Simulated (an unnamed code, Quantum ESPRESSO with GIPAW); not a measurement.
## 77Se and 39K NMR of K2Se, calculated

Wanted: NMR shieldings for each site of K2Se.

Method: DFT, PBEsol, plane-wave PAW (pslibrary 1.0.0 recipes), scalar-relativistic, GIPAW; a patched development version of the program, in Quantum ESPRESSO with GIPAW 8.0dev (patched build).

## 1. The structure

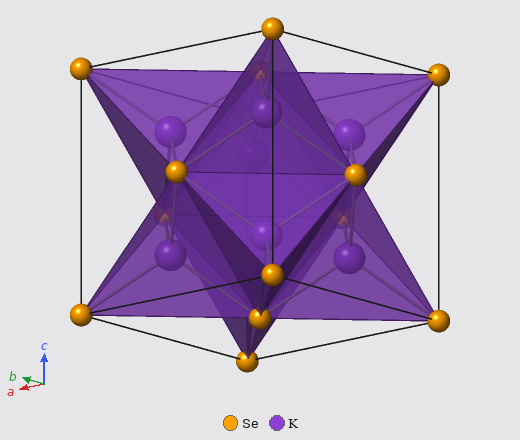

The starting structure, seen from a free direction (selenium orange, potassium purple). This picture shows the conventional cell, with its axes. Some periodic images of atoms are drawn too.

As a file:

```cif
data_structure
_symmetry_space_group_name_H-M 'Fm-3m'
_symmetry_Int_Tables_number 225
_cell_length_a 7.6760
_cell_length_b 7.6760
_cell_length_c 7.6760
_cell_angle_alpha 90.000
_cell_angle_beta 90.000
_cell_angle_gamma 90.000
_cell_volume 452.28
loop_
_atom_site_label
_atom_site_type_symbol
_atom_site_symmetry_multiplicity
_atom_site_Wyckoff_symbol
_atom_site_fract_x
_atom_site_fract_y
_atom_site_fract_z
_atom_site_occupancy
Se1 Se 4 a 0.00000 0.00000 0.00000 1
K1 K 8 c 0.25000 0.25000 0.75000 1
```

The cell is an entry of the Crystallography Open Database; it need not be the form that is stable at ambient conditions.

A relaxation of the atoms beforehand (unnamed code) moved none by more than 0.003 Å.

## 2. Self-consistent run

First the ground state. The response equations take the occupied wavefunctions as exact, so conv_thr is set much tighter than for an energy. No empty states are asked for: the response is solved without them. The mesh has a spacing of 0.29 Å⁻¹ at most. The PAW files were made with ld1.x from the pslibrary 1.0.0 recipes, with GIPAW reconstruction switched on.

Contents of scf.in:

```
&control
  calculation = 'scf'
  prefix = 'x'
  outdir = './tmp/'
  pseudo_dir = './'
/
&system
  ibrav = 0
  nat = 3
  ntyp = 2
  ecutwfc = 55
  ecutrho = 330
  nbnd = 12
/
&electrons
  conv_thr = 1.0d-10
  mixing_beta = 0.7
  electron_maxstep = 100
/
ATOMIC_SPECIES
  Se 78.971 Se.pbesol-n-kjpaw_psl.1.0.0-gipaw.UPF
  K 39.098 K.pbesol-spn-kjpaw_psl.1.0.0-gipaw.UPF
CELL_PARAMETERS angstrom
  0.00000000 3.83800000 3.83800000
  3.83800000 0.00000000 3.83800000
  3.83800000 3.83800000 0.00000000
ATOMIC_POSITIONS crystal
  Se 0.00000000 0.00000000 0.00000000
  K 0.75000000 0.75000000 0.75000000
  K 0.25000000 0.25000000 0.25000000
K_POINTS automatic
  5 5 5 0 0 0
```

Started as:

```console
$ mpirun -np 2 pw.x -nk 2 -in scf.in > scf.out
```

The program printed:

```text
using ibrav=0 with symmetry is DISCOURAGED, use correct ibrav instead

     bravais-lattice index     =            0
     lattice parameter (alat)  =      10.2570  a.u.
     unit-cell volume          =     763.0298 (a.u.)^3
     number of atoms/cell      =            3
     number of atomic types    =            2
     number of electrons       =        24.00
     number of Kohn-Sham states=           12
     kinetic-energy cutoff     =      55.0000  Ry
     charge density cutoff     =     330.0000  Ry
     scf convergence threshold =      1.0E-10
     mixing beta               =       0.7000
     number of iterations used =            8  plain     mixing
     Exchange-correlation= SLA-PW-PSX-PSC
                           (   1   4  10   8   0   0   0)
[...]
Se                6.00    78.97100     Se( 1.00)
     K                 9.00    39.09800     K ( 1.00)

     48 Sym. Ops., with inversion, found
[...]
number of k points=    10
[...]
Dense  grid:    77233 G-vectors     FFT dimensions: (  60,  60,  60)

     Smooth grid:    42087 G-vectors     FFT dimensions: (  50,  50,  50)

     Initial potential from superposition of free atoms

     starting charge      23.9628, renormalised to      24.0000
     Starting wfcs are   20 randomized atomic wfcs

     Self-consistent Calculation

     iteration #  1     ecut=    55.00 Ry     beta= 0.70
     Davidson diagonalization with overlap
     ethr =  1.00E-02,  avg # of iterations =  1.2

     total energy              =    -408.82911405 Ry
     estimated scf accuracy    <       0.26084671 Ry

     iteration #  2     ecut=    55.00 Ry     beta= 0.70
     Davidson diagonalization with overlap
     ethr =  1.09E-03,  avg # of iterations =  3.8

     total energy              =    -408.91281025 Ry
     estimated scf accuracy    <       0.19820499 Ry

     iteration #  3     ecut=    55.00 Ry     beta= 0.70
     Davidson diagonalization with overlap
     ethr =  8.26E-04,  avg # of iterations =  2.3

     total energy              =    -408.95179226 Ry
     estimated scf accuracy    <       0.00177923 Ry

[...]
total energy              =    -408.95319404 Ry
[...]
iteration # 11     ecut=    55.00 Ry     beta= 0.70
     Davidson diagonalization with overlap
     ethr =  2.45E-12,  avg # of iterations =  2.2

     total energy              =    -408.95319404 Ry
     estimated scf accuracy    <          2.7E-10 Ry

     iteration # 12     ecut=    55.00 Ry     beta= 0.70
     Davidson diagonalization with overlap
     ethr =  1.12E-12,  avg # of iterations =  2.0

     End of self-consistent calculation
     [one-electron energies left out]

!    total energy              =    -408.95319404 Ry
     total all-electron energy =     -7262.425357 Ry
     estimated scf accuracy    <          9.4E-11 Ry

     The total energy is the sum of the following terms:
     one-electron contribution =     -54.22005323 Ry
     hartree contribution      =      34.62813037 Ry
     xc contribution           =     -28.74847764 Ry
     ewald contribution        =     -86.69499957 Ry
     one-center paw contrib.   =    -273.91779397 Ry

     convergence has been achieved in  12 iterations
[...]
JOB DONE.
```

Elapsed: 18 s, on 2 MPI ranks of Arm Neoverse V1, shared host; peak memory 0.43 GiB.

It converged in 12 cycles to an estimated accuracy of 9e-11 Ry, on 10 irreducible k-points.

## 3. Magnetic response

A uniform field breaks periodicity, so gipaw.x applies it as a wave of small q and takes the limit. It solves for the first-order states, builds the induced current and gets the field at each nucleus by Biot–Savart; the PAW spheres add what the smooth waves miss near the nuclei. pawproj makes the reconstruction use the PAW data sets' own projectors.

Contents of nmr.in:

```
&inputgipaw
  job = 'nmr'
  prefix = 'x'
  tmp_dir = './tmp/'
  restart_mode = 'from_scratch'
  verbosity = 'low'
  q_gipaw = 0.01
  spline_ps = .true.
  conv_threshold = 1.0d-14
  use_nmr_macroscopic_shape = .true.
  pawproj(1) = .true.
  pawproj(2) = .true.
/
```

Started as:

```console
$ mpirun -np 2 gipaw.x -nk 2 -in nmr.in > nmr.out
```

The program printed:

```text
[banner, memory and clock lines left out]
[a note of our patched build left out]

     Parallelizing q-star over 1 images

     IMPORTANT: XC functional enforced from input :
     Exchange-correlation= PBESOL
                           (   1   4  10   8   0   0   0)
     Any further DFT definition will be discarded
     Please, verify this is what you really want
[...]
projs nearly linearly dependent: l=0  n1,n2= 1, 2  s=  0.99222701
[...]
projs nearly linearly dependent: l=0  n1,n2= 1, 2  s=  0.99583929
[...]
alpha_pv=     58.2993 eV

     spline_ps is .false., expect some extrapolation errors

     q-space interpolation up to    66.00 Rydberg

     GIPAW job: nmr
     NMR macroscopic correction: yes
             0.6667          0.0000          0.0000
             0.0000          0.6667          0.0000
             0.0000          0.0000          0.6667
[...]
Computing the magnetic susceptibility     isolve=0    ethr=  0.1000E-13
     Starting from scratch
     k-point #    1 of     5      pool #  1    cpu time:       1.8
[...]
End of magnetic susceptibility calculation

     f-sum rule (1st term):
           -26.1715          0.0000         -0.0000
             0.0000        -26.1715          0.0000
            -0.0000          0.0000        -26.1715

     f-sum rule (2nd term):
            -0.2346          0.0000         -0.0000
             0.0000         -0.2346         -0.0000
            -0.0000         -0.0000         -0.2346

     f-sum rule (should be   -26.4015):
           -26.4061          0.0000         -0.0000
             0.0000        -26.4061          0.0000
            -0.0000          0.0000        -26.4061

[... susceptibilities left out ...]
     Contributions to the NMR chemical shifts: -------------------------------

     Macroscopic shape contribution in ppm:                    7.39
             7.3875          0.0000          0.0000
             0.0000          7.3875          0.0000
             0.0000         -0.0000          7.3875

     Core contribution in ppm:

     Atom  1  Se  pos: (  0.000000  0.000000  0.000000)  core sigma:        2990.25
     Atom  2  K   pos: (  1.060660  1.060660  1.060660)  core sigma:        1192.38
     Atom  3  K   pos: (  0.353553  0.353553  0.353553)  core sigma:        1192.38

     Bare contribution in ppm:

     Atom  1  Se  pos: (  0.000000  0.000000  0.000000)  bare sigma:          46.57
[...]
Atom  2  K   pos: (  1.060660  1.060660  1.060660)  bare sigma:         103.57
[...]
Atom  3  K   pos: (  0.353553  0.353553  0.353553)  bare sigma:         103.57
[...]
Diamagnetic contribution in ppm:

     Atom  1  Se  pos: (  0.000000  0.000000  0.000000)  dia sigma:         -12.65
[...]
Atom  2  K   pos: (  1.060660  1.060660  1.060660)  dia sigma:          -3.59
[...]
Atom  3  K   pos: (  0.353553  0.353553  0.353553)  dia sigma:          -3.59
[...]
Paramagnetic contribution in ppm:

     Atom  1  Se  pos: (  0.000000  0.000000  0.000000)  para sigma:       -1488.91
[...]
Atom  2  K   pos: (  1.060660  1.060660  1.060660)  para sigma:        -367.59
[...]
Atom  3  K   pos: (  0.353553  0.353553  0.353553)  para sigma:        -367.59
[...]
Paramagnetic US occ-occ contribution in ppm:

     Atom  1  Se  pos: (  0.000000  0.000000  0.000000)  para_oo sigma:           2.94
[...]
Atom  2  K   pos: (  1.060660  1.060660  1.060660)  para_oo sigma:          -0.18
[...]
Atom  3  K   pos: (  0.353553  0.353553  0.353553)  para_oo sigma:          -0.18
[...]
Paramagnetic US L_R Q_R contribution in ppm:

     Atom  1  Se  pos: (  0.000000  0.000000  0.000000)  para_lq sigma:         451.07
[...]
Atom  2  K   pos: (  1.060660  1.060660  1.060660)  para_lq sigma:         112.36
[...]
Atom  3  K   pos: (  0.353553  0.353553  0.353553)  para_lq sigma:         112.36
[...]
Total NMR chemical shifts in ppm: ---------------------------------------
     (adopting the Simpson convention for anisotropy and asymmetry)-----------

     Atom  1  Se  pos: (  0.000000  0.000000  0.000000)  Total sigma:        1996.65
          1996.6472          0.0000          0.0000
             0.0000       1996.6472          0.0000
             0.0000          0.0000       1996.6472

     Se      1    anisotropy:      0.00    eta:    0.0000
[...]
Atom  2  K   pos: (  1.060660  1.060660  1.060660)  Total sigma:        1044.33
          1044.3315          0.0000         -0.0000
             0.0000       1044.3315         -0.0000
            -0.0000         -0.0000       1044.3315

     K       2    anisotropy:      0.00    eta:    0.0000
[...]
Atom  3  K   pos: (  0.353553  0.353553  0.353553)  Total sigma:        1044.33
[... its tensor is left out ...]
```

The job ended after 2.8 min (2 MPI ranks; peak memory 0.38 GiB; 5.7 min of CPU time).

The f-sum rule is met to 0.0046 of 26.4 (0.02 %). Converged shieldings require that this miss be small, but a small miss does not prove them.

From the symmetric part of each tensor, with principal values σ11 ≤ σ22 ≤ σ33: σ_iso is their mean, the span is σ33 − σ11 and the skew 3(σ_iso − σ22)/span. (gipaw.x prints an anisotropy in another convention.)

```
site  atom no.  atoms in cell  σ_iso (ppm)  span (ppm)  skew
  Se         1              1       1989.3         0.0     -
   K         2              2       1036.9         0.0     -
```

The printed totals hold a macroscopic shape term of 7.4 ppm, which is taken off the shieldings here and below (some reference lines add a sphere's term back, as they say). It is the term of a spherical sample, from the valence susceptibility, a rough estimate, since the susceptibility converges slowly and lacks part of the PAW terms. Differences within the crystal don't depend on it, but shieldings of different compounds can't be compared to better than a few ppm without it.

Se and K sit on cubic site symmetry, where the tensor must be isotropic.

How the isotropic values are made up (ppm). The core part is that of the free atom's core; bare is the current of the smooth valence states; the last two are what the PAW spheres add to the diamagnetic and the paramagnetic current:

```
site    core   bare  reconstruction, dia  reconstruction, para
  Se  2990.2   46.6                -12.7               -1034.9
   K  1192.4  103.6                 -3.6                -255.4
```

The quadrupolar nuclei (39K) sit on sites where the field gradient vanishes by symmetry, so they have no quadrupolar coupling.

## 4. NMR parameters by site

Covalently bonded atoms count as neighbours within 1.18 times the sum of their radii. Otherwise a cation's neighbours lie within 1.2 times its shortest bond (1.3 for large cations, each anion's radius taken off where they differ), and an anion's are the cations that count it.

```
site  atom no.  atoms in cell  surroundings  bonds (Å)  σ_iso (ppm)
  Se         1              1   bound to K8      3.324       1989.3
   K         2              2          KSe4      3.324       1036.9
```

## 5. What the settings change

Each row names what was changed: another cutoff tests the basis; another mesh tests the sampling of the zone; another functional shows how far the paramagnetic term hangs on the exchange-correlation form.

Changes of σ_iso (ppm) against the run above (PBEsol, cutoffs 55 and 330 Ry, mesh 5×5×5, 6.3 min). Times are CPU times of pw.x and gipaw.x together, on 2 MPI ranks of Arm Neoverse V1, shared host; on a shared host they are rough. A run is marked as doubtful where the f-sum miss passes 0.015 electrons, or that much for each three atoms in larger cells (with Tl, Pb, Hg, Bi or Sn a third of that, or a mesh spacing over 0.26 Å⁻¹), or where the susceptibility is unphysically large.

```
                  run  CPU time  f-sum miss      Se      K
cutoffs 70 and 420 Ry   8.9 min      0.0027    -0.1   +0.8
  mesh 3×3×3 (marked)   2.7 min       0.076  -337.6  -27.7
             Wu-Cohen   6.2 min      0.0046   +14.7   +4.3
                  PBE   6.2 min      0.0043   +39.8  +10.8
```

The largest move is -337.6 ppm, on Se, from mesh 3×3×3.

## 6. Results

```yaml
77se_shielding_without_shape_term: 1989.3 ppm
39k_shielding_without_shape_term: 1036.9 ppm
```

77Se has one site (bound to K8), with isotropic shielding 1989.3 ppm (shape term left out). A shift needs a reference, δ = σ_ref − σ, fixed on measured compounds; for 77Se of this kind at this level too few were at hand, or they scattered too widely about a line, so none is given. Going to cutoffs 70 and 420 Ry changes no isotropic shielding by more than 0.77 ppm, so the main run is converged in that respect. A finer mesh was not carried through on these files. The largest change with the functional is 39.8 ppm in absolute shielding; part of that drops out once each functional has its own reference line. This build of gipaw.x prints that it is not audited and that its numbers are no references by themselves. It also reports spline_ps as false although the input sets it; why was not traced.

[Banner, clock, file and message-heading lines were taken out of the pw.x and gipaw.x logs.]

[Logs are printed without paths, hosts, clocks, repeated set-up lines and the standing remarks that a program may print on its own settings, such as how far it seeks lower states.]

[Hosts, paths, dates, database ids (printed as entryN), source tags and the programs' standing remarks are cut or masked in the printed files.]

[Where no reference line passes its bar on scatter, no shift is given, so a measured shift of this compound may stand uncompared.]
